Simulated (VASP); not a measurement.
# Band-edge properties of ZrSe2, part 3 of 10

Wanted: where the band edges of ZrSe2 lie, how heavy the carriers are and how strain moves the gap. The start is a cell from a database of measured crystal structures.

VASP 6.6.1, plane waves and PAW; the level of theory is named at each step.

So far, least gap on mesh and path (eV): step 3 (bands on a dense mesh) 0.299.

The database entry behind the starting cell differs from later determinations by our own check (c about 0.8 % long), so it need not match the best structure at ambient conditions.

## (5) Bands with spin-orbit coupling

This step: PBE, spin-orbit coupling; plane waves and PAW (Zr_sv, Se) (VASP 6.6.1).

Spin-orbit coupling can split and shift the band edges, more so for heavy elements, so the bands are solved again with spinors.

Input file INCAR:

```
SYSTEM = ZrSe2
PREC = Accurate
ENCUT = 400
EDIFF = 1E-06
NELM = 100
ISMEAR = 0
SIGMA = 0.02
LREAL = .FALSE.
ALGO = Normal
GGA = PE
LNONCOLLINEAR = .TRUE.
MAGMOM = 0 0 0 0 0 0 0 0 0
NBANDS = 36
GGA_COMPAT = .FALSE.
LASPH = .TRUE.
LSORBIT = .TRUE.
LMAXMIX = 4
LORBIT = 11
LWAVE = .FALSE.
LCHARG = .FALSE.
KPAR = 4
ISIF = 2
```

Input file POSCAR:

```
ZrSe2
1.0
    3.7980000000      0.0000000000      0.0000000000
   -1.8990000000      3.2891640000      0.0000000000
    0.0000000000      0.0000000000      6.1920000000
Zr Se
1 2
Direct
    0.0000000000      0.0000000000      0.0000000000
    0.3333330000      0.6666670000      0.2546983659
    0.6666670000      0.3333330000      0.7453016341
```

Input file KPOINTS:

```
Automatic mesh
0
Gamma
8 8 6
0 0 0
```

Input file KPOINTS_OPT:

```
Line mode
16
Line-mode
Reciprocal
  0.00000000   0.00000000   0.00000000 GAMMA
  0.50000000   0.00000000   0.00000000 M

  0.50000000   0.00000000   0.00000000 M
  0.33333333   0.33333333   0.00000000 K

  0.33333333   0.33333333   0.00000000 K
  0.00000000   0.00000000   0.00000000 GAMMA

  0.00000000   0.00000000   0.00000000 GAMMA
  0.00000000   0.00000000   0.50000000 A

  0.00000000   0.00000000   0.50000000 A
  0.50000000   0.00000000   0.50000000 L

  0.50000000   0.00000000   0.50000000 L
  0.33333333   0.33333333   0.50000000 H

  0.33333333   0.33333333   0.50000000 H
  0.00000000   0.00000000   0.50000000 A

  0.50000000   0.00000000   0.50000000 L
  0.50000000   0.00000000   0.00000000 M

  0.33333333   0.33333333   0.00000000 K
  0.33333333   0.33333333   0.50000000 H
```

Potentials, in the order of the species: Zr_sv and Se (PBE family, release 64).

Launch:

```bash
mpirun -np 4 vasp_ncl
```

The log of the run:

```text
[... set-up lines as in an earlier step ...]
 entering main loop
       N       E                     dE             d eps       ncg     rms          rms(c)
DAV:   1     0.157129071728E+03    0.15713E+03   -0.96868E+03  3656   0.992E+02
DAV:   2    -0.886814843195E+01   -0.16600E+03   -0.15841E+03  4484   0.270E+02
DAV:   3    -0.205914673285E+02   -0.11723E+02   -0.11583E+02  5348   0.613E+01
DAV:   4    -0.213142683228E+02   -0.72280E+00   -0.72021E+00  5380   0.121E+01
DAV:   5    -0.213303600397E+02   -0.16092E-01   -0.16090E-01  4980   0.161E+00    0.133E+01
DAV:   6    -0.197314950731E+02    0.15989E+01   -0.28298E+00  3972   0.129E+01    0.524E+00
DAV:   7    -0.196827921243E+02    0.48703E-01   -0.49218E-01  4972   0.387E+00    0.264E+00
DAV:   8    -0.196818151777E+02    0.97695E-03   -0.85720E-02  4568   0.172E+00    0.623E-01
DAV:   9    -0.196830959334E+02   -0.12808E-02   -0.84019E-03  4564   0.604E-01    0.408E-01
DAV:  10    -0.196834115758E+02   -0.31564E-03   -0.88613E-04  5192   0.219E-01    0.114E-01
DAV:  11    -0.196835062051E+02   -0.94629E-04   -0.13706E-04  4404   0.958E-02    0.455E-02
DAV:  12    -0.196835015473E+02    0.46578E-05   -0.10374E-05  4512   0.241E-02    0.108E-02
DAV:  13    -0.196835076972E+02   -0.61499E-05   -0.76665E-06  3560   0.175E-02    0.562E-03
DAV:  14    -0.196835086518E+02   -0.95461E-06   -0.75015E-07  3304   0.590E-03
   1 F= -.19683509E+02 E0= -.19683509E+02  d E =-.101642E-10  mag=     0.0000    -0.0000     0.0000
 Start KPOINTS_OPT (optional k-point list driver)
k-point batch [1-50\144]
       N       E                     dE             ncg
DAV:   1    -0.329759122272E+04   -0.24530E+05     3768
DAV:   2    -0.113690808987E+05   -0.80715E+04     4444
DAV:   3    -0.119590664424E+05   -0.58999E+03     5188
DAV:   4    -0.120014243748E+05   -0.42358E+02     5440
DAV:   5    -0.120024818698E+05   -0.10575E+01     4836
DAV:   6    -0.120024952708E+05   -0.13401E-01     5012
DAV:   7    -0.120024955131E+05   -0.24231E-03     4960
DAV:   8    -0.120024955186E+05   -0.54240E-05     4156
DAV:   9    -0.120024955187E+05   -0.18463E-06     2876
[...]
k-point batch [101-144\144]
       N       E                     dE             ncg
DAV:   1     0.121337683012E+04   -0.29950E+05     3352
DAV:   2    -0.566844719871E+04   -0.68818E+04     3904
DAV:   3    -0.617567660820E+04   -0.50723E+03     4692
DAV:   4    -0.620765107616E+04   -0.31974E+02     4656
DAV:   5    -0.620846587938E+04   -0.81480E+00     4392
DAV:   6    -0.620847596896E+04   -0.10090E-01     4412
DAV:   7    -0.620847618526E+04   -0.21630E-03     4420
DAV:   8    -0.620847618881E+04   -0.35419E-05     3448
DAV:   9    -0.620847618899E+04   -0.18304E-06     2656
```

Elapsed: 78 s, on 4 MPI ranks of Intel Xeon 6975P-C (Granite Rapids), shared host; peak memory 1.8 GiB.

From OUTCAR (step 5):

```text
   k-points           NKPTS =     50   k-points in BZ     NKDIM =     50   number of bands    NBANDS=     36

   NELECT =      24.0000    total number of electrons

 E-fermi :   4.4977

 k-point     1 :       0.0000    0.0000    0.0000
  band No.  band energies     occupation
    ...
     20       3.9285      1.00000
     21       4.3871      1.00000
     22       4.3871      1.00000
     23       4.4190      1.00000
     24       4.4190      1.00000
     25       5.3155      0.00000
     26       5.3155      0.00000
     27       5.3257      0.00000
     28       5.3257      0.00000
     29       5.7637      0.00000
    ...

  Total        0.1628717      0.1628717      0.6811479      0.0000000     -0.0000000      0.0000000
  in kB        3.3735325      3.3735315     14.1084908      0.0000000     -0.0000000      0.0000000
  external PRESSURE =       6.9518516 kB  Pullay stress =       0.0000000 kB

 POSITION                                       TOTAL-FORCE (eV/Angst)
 -----------------------------------------------------------------------------------
      0.00000      0.00000      0.00000        -0.000000      0.000000      0.000000
     -0.00000      2.19278      1.57709         0.000000      0.000000      0.006094
      1.89900      1.09639      4.61491        -0.000000     -0.000000     -0.006094
 -----------------------------------------------------------------------------------
    total drift:                               -0.000000      0.000000      0.000000

  FREE ENERGIE OF THE ION-ELECTRON SYSTEM (eV)
  ---------------------------------------------------
  free  energy   TOTEN  =       -19.6835086518 eV

  energy  without entropy=      -19.6835086518  energy(sigma->0) =      -19.68350865

 Spin-Orbit-Coupling matrix elements
 Ion:    1  E_soc:     -0.1416317
 Ion:    2  E_soc:     -0.0396180
 Ion:    3  E_soc:     -0.0396180

 magnetization (x)
# of ion       s       p       d       tot
------------------------------------------
    1        0.000   0.000   0.000   0.000
    2        0.000   0.000   0.000   0.000
    3        0.000   0.000   0.000   0.000
--------------------------------------------------
tot          0.000   0.000   0.000   0.000

 magnetization (y)
# of ion       s       p       d       tot
------------------------------------------
    1        0.000  -0.000   0.000  -0.000
    2       -0.000   0.000   0.000  -0.000
    3       -0.000   0.000   0.000  -0.000
--------------------------------------------------
tot         -0.000  -0.000   0.000  -0.000

 magnetization (z)
# of ion       s       p       d       tot
------------------------------------------
    1        0.000  -0.000   0.000  -0.000
    2        0.000   0.000   0.000   0.000
    3        0.000   0.000   0.000   0.000
--------------------------------------------------
tot          0.000  -0.000   0.000  -0.000

[... 7 parts as in an earlier step ...]

[... 9 further parts left out ...]
```

Numbers from this step:

| Property | Result |
| --- | --- |
| SCF cycles | 14 |
| bands | 36 |
| free energy (TOTEN) | -19.68 eV |
| Fermi energy | 4.498 eV |
| pressure | 0.6952 GPa |
| least gap on mesh and path | 0.1605 eV |
| least direct gap on mesh and path | 0.8964 eV |
| valence top at k | 0, 0, 0 |

The spin moment in the PAW sphere vanishes on all atoms.

On-site spin-orbit energy by atom:

| atom | on-site spin-orbit energy (eV) |
| --- | --- |
| Zr1 | -0.142 |
| Se2 | -0.040 |
| Se3 | -0.040 |

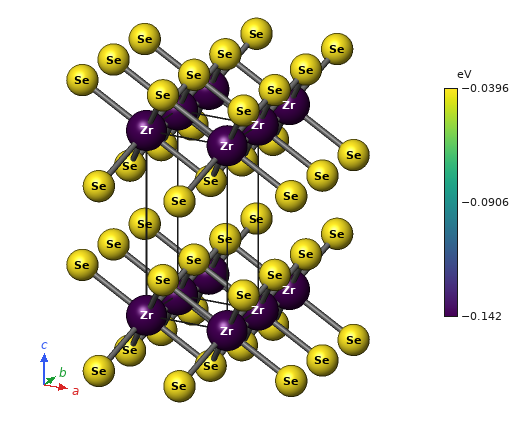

Atoms coloured by on-site spin-orbit energy. 1×2×1 cells are drawn. Some periodic images of atoms are drawn too.

The electronic bands at the labelled points (eV, zero at the valence-band top; v1 is the highest filled band, c1 the lowest empty one):

| point | v4 | v3 | v2 | v1 | c1 | c2 | c3 | c4 |
| --- | --- | --- | --- | --- | --- | --- | --- | --- |
| Γ | -0.03 | -0.03 | 0.00 | 0.00 | 0.90 | 0.90 | 0.91 | 0.91 |
| M | -2.35 | -2.35 | -1.48 | -1.48 | 0.36 | 0.36 | 2.36 | 2.36 |
| K | -2.45 | -2.45 | -1.89 | -1.89 | 1.58 | 1.58 | 2.36 | 2.36 |
| Γ | -0.03 | -0.03 | 0.00 | 0.00 | 0.90 | 0.90 | 0.91 | 0.91 |
| A | -0.51 | -0.51 | -0.22 | -0.22 | 0.87 | 0.87 | 0.88 | 0.88 |
| L | -1.29 | -1.29 | -0.99 | -0.99 | 0.16 | 0.16 | 2.35 | 2.35 |
| H | -2.17 | -2.17 | -2.13 | -2.13 | 1.64 | 1.64 | 1.94 | 1.94 |
| A | -0.51 | -0.51 | -0.22 | -0.22 | 0.87 | 0.87 | 0.88 | 0.88 |
| jump to L | -1.29 | -1.29 | -0.99 | -0.99 | 0.16 | 0.16 | 2.35 | 2.35 |
| M | -2.35 | -2.35 | -1.48 | -1.48 | 0.36 | 0.36 | 2.36 | 2.36 |
| jump to K | -2.45 | -2.45 | -1.89 | -1.89 | 1.58 | 1.58 | 2.36 | 2.36 |
| H | -2.17 | -2.17 | -2.13 | -2.13 | 1.64 | 1.64 | 1.94 | 1.94 |

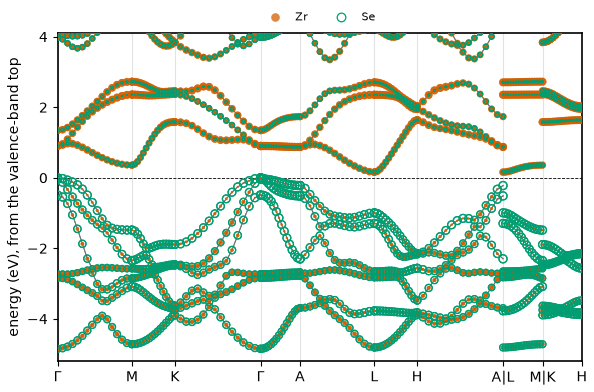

Electronic bands along the path; dots are coloured as in the legend, and their area grows with the weight.

## (6) Effective masses with spin-orbit coupling

The masses are taken again with the coupling, at the edges of the step before.

Edit INCAR of step 5 so:

```diff
@@ -3,3 +3,3 @@
 ENCUT = 400
-EDIFF = 1E-06
+EDIFF = 1E-08
 NELM = 100
@@ -21,2 +21 @@
 KPAR = 4
-ISIF = 2
```

POSCAR is that of step 5.

KPOINTS is that of step 5.

Input file KPOINTS_OPT:

```
points round the band edges
26
Reciprocal
  0.0000000000   0.0000000000   0.0000000000 1
  0.5000000000   0.0000000000   0.5000000000 1
 -0.0048357638   0.0024178819   0.0000000000 1
  0.0048357638  -0.0024178819   0.0000000000 1
  0.0000000000  -0.0041878937   0.0000000000 1
  0.0000000000   0.0041878937   0.0000000000 1
  0.0000000000   0.0000000000  -0.0078838993 1
  0.0000000000   0.0000000000   0.0078838993 1
 -0.0181341142   0.0090670571   0.0000000000 1
  0.0181341142  -0.0090670571   0.0000000000 1
  0.0000000000  -0.0157046013   0.0000000000 1
  0.0000000000   0.0157046013   0.0000000000 1
  0.0000000000   0.0000000000  -0.0295646222 1
  0.0000000000   0.0000000000   0.0295646222 1
  0.4951642362   0.0024178819   0.5000000000 1
  0.5048357638  -0.0024178819   0.5000000000 1
  0.5000000000  -0.0041878937   0.5000000000 1
  0.5000000000   0.0041878937   0.5000000000 1
  0.5000000000   0.0000000000   0.4921161007 1
  0.5000000000   0.0000000000   0.5078838993 1
  0.4818658858   0.0090670571   0.5000000000 1
  0.5181341142  -0.0090670571   0.5000000000 1
  0.5000000000  -0.0157046013   0.5000000000 1
  0.5000000000   0.0157046013   0.5000000000 1
  0.5000000000   0.0000000000   0.4704353778 1
  0.5000000000   0.0000000000   0.5295646222 1
```

Launch:

```bash
mpirun -np 4 vasp_ncl
```

The log of the run:

```text
[... set-up lines as in an earlier step ...]
 entering main loop
       N       E                     dE             d eps       ncg     rms          rms(c)
[... 12 cycles as in an earlier step ...]
DAV:  13    -0.196835077045E+02   -0.61572E-05   -0.77397E-06  4160   0.175E-02    0.562E-03
DAV:  14    -0.196835086561E+02   -0.95162E-06   -0.72360E-07  4668   0.486E-03    0.358E-03
DAV:  15    -0.196835088977E+02   -0.24164E-06   -0.50597E-07  4304   0.403E-03    0.531E-04
DAV:  16    -0.196835089051E+02   -0.73187E-08   -0.13135E-08  3920   0.755E-04
   1 F= -.19683509E+02 E0= -.19683509E+02  d E =-.102825E-10  mag=    -0.0000    -0.0000    -0.0000
 Start KPOINTS_OPT (optional k-point list driver)
k-point batch [1-26\26]
       N       E                     dE             ncg
DAV:   1    -0.136486226707E+04   -0.10507E+05     1936
DAV:   2    -0.560804899891E+04   -0.42432E+04     2300
DAV:   3    -0.593351102731E+04   -0.32546E+03     2700
DAV:   4    -0.595598677756E+04   -0.22476E+02     2840
DAV:   5    -0.595660759446E+04   -0.62082E+00     2620
DAV:   6    -0.595661566222E+04   -0.80678E-02     2724
DAV:   7    -0.595661580143E+04   -0.13921E-03     2620
DAV:   8    -0.595661580405E+04   -0.26167E-05     2668
DAV:   9    -0.595661580409E+04   -0.45238E-07     2348
DAV:  10    -0.595661580409E+04   -0.19709E-08     1716
```

Run time: 54 s. Hardware: 4 MPI ranks; peak memory 1.7 GiB.

From OUTCAR (step 6):

```text
   NELECT =      24.0000    total number of electrons

 E-fermi :   4.4977

 k-point     1 :       0.0000    0.0000    0.0000
  band No.  band energies     occupation
    ...
     20       3.9286      1.00000
     21       4.3872      1.00000
     22       4.3872      1.00000
     23       4.4190      1.00000
     24       4.4190      1.00000
     25       5.3154      0.00000
     26       5.3154      0.00000
     27       5.3257      0.00000
     28       5.3257      0.00000
     29       5.7637      0.00000
    ...

  Total        0.1624228      0.1624228      0.6821025      0.0000000      0.0000000      0.0000000
  in kB        3.3642340      3.3642330     14.1282635      0.0000000      0.0000000      0.0000000
  external PRESSURE =       6.9522435 kB  Pullay stress =       0.0000000 kB

 POSITION                                       TOTAL-FORCE (eV/Angst)
 -----------------------------------------------------------------------------------
      0.00000      0.00000      0.00000         0.000000      0.000000      0.000000
     -0.00000      2.19278      1.57709         0.000000     -0.000000      0.006313
      1.89900      1.09639      4.61491        -0.000000      0.000000     -0.006313
 -----------------------------------------------------------------------------------
    total drift:                               -0.000000      0.000000      0.000000

  FREE ENERGIE OF THE ION-ELECTRON SYSTEM (eV)
  ---------------------------------------------------
  free  energy   TOTEN  =       -19.6835089051 eV

  energy  without entropy=      -19.6835089051  energy(sigma->0) =      -19.68350891

 Spin-Orbit-Coupling matrix elements
 Ion:    1  E_soc:     -0.1416319
 Ion:    2  E_soc:     -0.0396178
 Ion:    3  E_soc:     -0.0396178

 magnetization (x)
# of ion       s       p       d       tot
------------------------------------------
    1       -0.000  -0.000   0.000  -0.000
    2        0.000  -0.000   0.000  -0.000
    3        0.000  -0.000   0.000  -0.000
--------------------------------------------------
tot         -0.000  -0.000   0.000  -0.000

 magnetization (y)
# of ion       s       p       d       tot
------------------------------------------
    1        0.000   0.000   0.000   0.000
    2       -0.000   0.000   0.000  -0.000
    3       -0.000   0.000   0.000  -0.000
--------------------------------------------------
tot         -0.000   0.000   0.000  -0.000

 magnetization (z)
# of ion       s       p       d       tot
------------------------------------------
    1        0.000   0.000   0.000   0.000
    2        0.000   0.000   0.000   0.000
    3        0.000   0.000   0.000   0.000
--------------------------------------------------
tot          0.000   0.000   0.000   0.000

[... 9 parts as in an earlier step ...]

[... 8 further parts left out ...]
```

Numbers from this step:

* SCF cycles: 16

The spin moment in the PAW sphere vanishes on all atoms.

On-site spin-orbit energy by atom:

| atom | on-site spin-orbit energy (eV) |
| --- | --- |
| Zr1 | -0.142 |
| Se2 | -0.040 |
| Se3 | -0.040 |

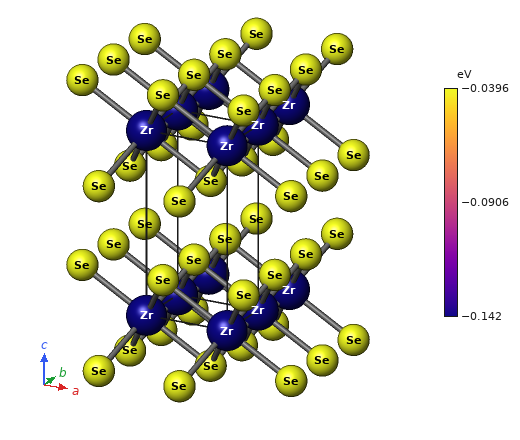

Atoms coloured by on-site spin-orbit energy. 1×2×1 cells are drawn. Some periodic images of atoms are drawn too.

Central differences; holes have negative curvature. Effective masses along the Cartesian axes:

| edge | band from the gap | direction | step (Å⁻¹) | mass (electron masses) |
| --- | --- | --- | --- | --- |
| VBM | -1 | x | 0.008 | -0.531 |
| VBM | -2 | x | 0.008 | -0.531 |
| VBM | -3 | x | 0.008 | -0.1511 |
| VBM | -4 | x | 0.008 | -0.1511 |
| VBM | -1 | y | 0.008 | -0.5309 |
| VBM | -2 | y | 0.008 | -0.5309 |
| VBM | -3 | y | 0.008 | -0.1511 |
| VBM | -4 | y | 0.008 | -0.1511 |
| VBM | -1 | z | 0.008 | -0.196 |
| VBM | -2 | z | 0.008 | -0.196 |
| VBM | -3 | z | 0.008 | -2.021 |
| VBM | -4 | z | 0.008 | -2.021 |
| VBM | -1 | x | 0.03 | -0.5793 |
| VBM | -2 | x | 0.03 | -0.5793 |
| VBM | -3 | x | 0.03 | -0.152 |
| VBM | -4 | x | 0.03 | -0.152 |
| VBM | -1 | y | 0.03 | -0.5799 |
| VBM | -2 | y | 0.03 | -0.5799 |
| VBM | -3 | y | 0.03 | -0.152 |
| VBM | -4 | y | 0.03 | -0.152 |
| VBM | -1 | z | 0.03 | -0.1998 |
| VBM | -2 | z | 0.03 | -0.1998 |
| VBM | -3 | z | 0.03 | -2.024 |
| VBM | -4 | z | 0.03 | -2.024 |
| CBM | 1 | x | 0.008 | 0.5479 |
| CBM | 2 | x | 0.008 | 0.5479 |
| CBM | 1 | y | 0.008 | 0.2747 |
| CBM | 2 | y | 0.008 | 0.2747 |
| CBM | 1 | z | 0.008 | 0.9528 |
| CBM | 2 | z | 0.008 | 0.9528 |
| CBM | 1 | x | 0.03 | 0.5451 |
| CBM | 2 | x | 0.03 | 0.5451 |
| CBM | 1 | y | 0.03 | 0.2765 |
| CBM | 2 | y | 0.03 | 0.2765 |
| CBM | 1 | z | 0.03 | 0.9459 |
| CBM | 2 | z | 0.03 | 0.9459 |

(Continued in part 4 of 10.)

[Lines on the potential files, build, host, timing and source positions are cut from VASP's logs without a mark.]

[Logs are printed without paths, hosts, clocks, repeated set-up lines and the standing remarks that a program may print on its own settings, such as how far it seeks lower states.]

[Hosts, paths, dates, database ids (printed as entryN), source tags and the programs' standing remarks are cut or masked in the printed files.]

[In band tables of VASP the shares of atoms and orbitals are scaled to a sum of 1 inside the atoms' spheres.]
